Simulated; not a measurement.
# The crystal structure of Li₃Ga₁₄

Li₃Ga₁₄ (space group R3m, No. 160), a = 8.460 Å and c = 17.054 Å. This is the relaxed structure, by PBE.

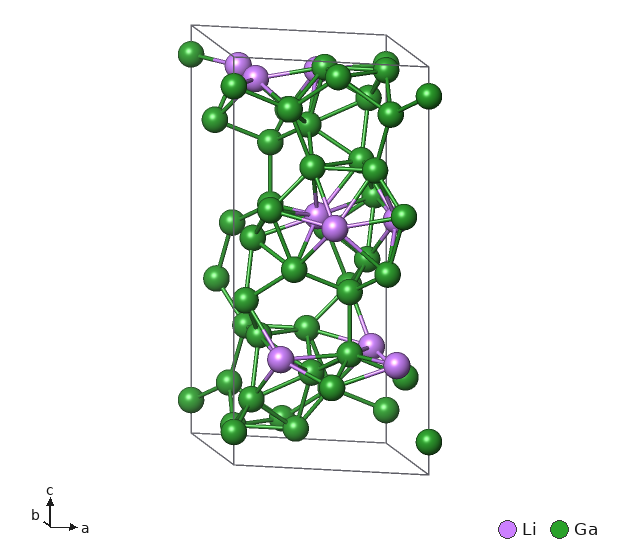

The frame is the conventional cell.

Around each Li lie nine Ga, two at 2.83 Å and seven at 2.91–2.97 Å. Of the 42 Ga atoms in the cell, 36 have six Ga and two Li neighbours, 2.49–2.97 Å away. 3 have four Ga neighbours, 2.55–2.60 Å away, at the corners of a tetrahedron. The other 3 have four Ga and three Li neighbours, four at 2.57–2.60 Å and three at 2.91 Å.

With 3 formula units in a cell of 1056.9 Å³ the density is 4.70 g/cm³. Whether Li₃Ga₁₄ takes this structure at room conditions isn't tested here.

Cost of the run (cell relaxation, PBE, Li3Ga14, 17 atoms, k-mesh 6×6×6, cutoff 420 eV): 2.8 min of wall time on 4 threads of Arm Neoverse V2, shared host.
